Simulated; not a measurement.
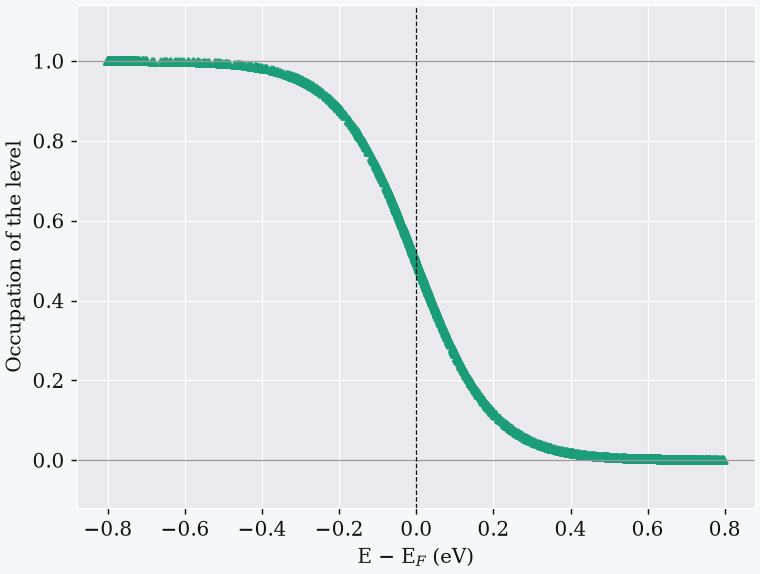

Occupations of the one-electron levels of the k mesh against their energy, from a run on Tm, space group I4/mmm, 1 atom in the cell, with the program.

**Which smearing scheme was used (Fermi-Dirac, Gaussian, Methfessel-Paxton or cold), and about what width?**

Fermi-Dirac smearing with a width of 0.1 eV. The occupations stay between 0 and 1 and have long exponential tails; the slope at the Fermi level is 1/(4 × width).

The run behind this needed 24 min of wall time on one thread of Arm Neoverse V2. The host was shared, so the time is rough. The program was a development build.
